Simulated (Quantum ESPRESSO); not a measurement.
# Neighbours in TiO₂, shell by shell

TiO₂ in the cubic space group Pa3̄; a = 4.846 Å. This is the relaxed structure, by PBEsol in Quantum ESPRESSO.

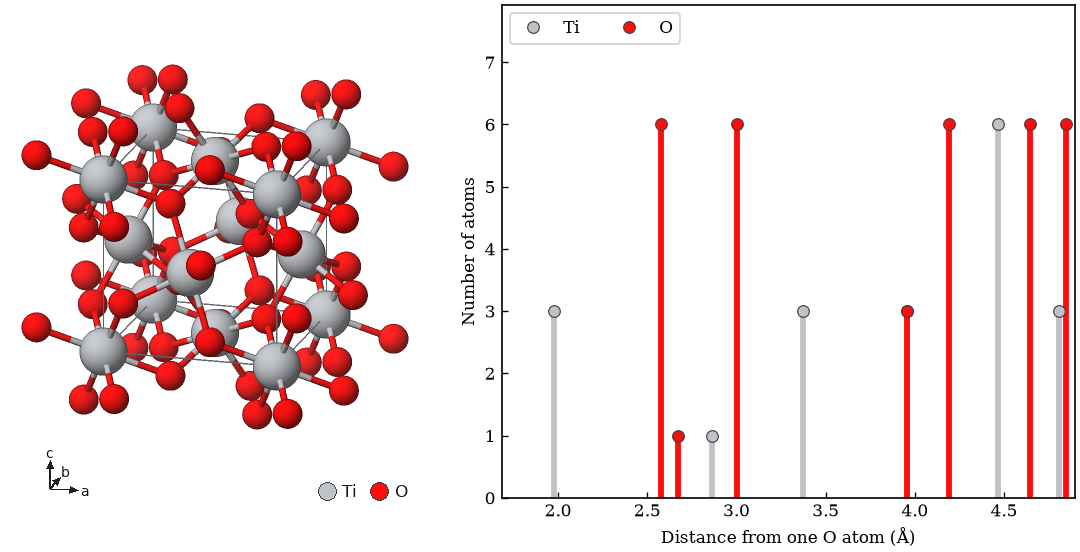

Counting outward from one O, the atoms come in shells: 3 Ti at 1.98 Å, 6 O at 2.58 Å, 1 O at 2.67 Å and 1 Ti at 2.86 Å. A pair distribution function has its peaks at these distances, each broadened by the atoms' motion. The nearest other O atoms lie 2.58 Å away, 1.30 times as far as the first shell.

| distance (Å) | element | atoms |
| --- | --- | --- |
| 1.979 | Ti | 3 |
| 2.578 | O | 6 |
| 2.672 | O | 1 |
| 2.861 | Ti | 1 |
| 3.004 | O | 6 |
| 3.375 | Ti | 3 |
| 3.957 | Ti | 3 |
| 3.959 | O | 3 |
| 4.190 | O | 6 |
| 4.464 | Ti | 6 |
| 4.647 | O | 6 |
| 4.810 | Ti | 3 |
| 4.846 | O | 6 |

This is not the usual form of TiO₂, which has the space group P4₂/mnm.

Cost of the run (Quantum ESPRESSO's pw.x, cell relaxation, PBEsol, TiO2, 12 atoms, k-mesh 6×6×6, cutoff 45 Ry): 4.3 min of wall time on 4 MPI ranks of Arm Neoverse V1, shared host.

[This study's Quantum ESPRESSO runs used version 7.5.]
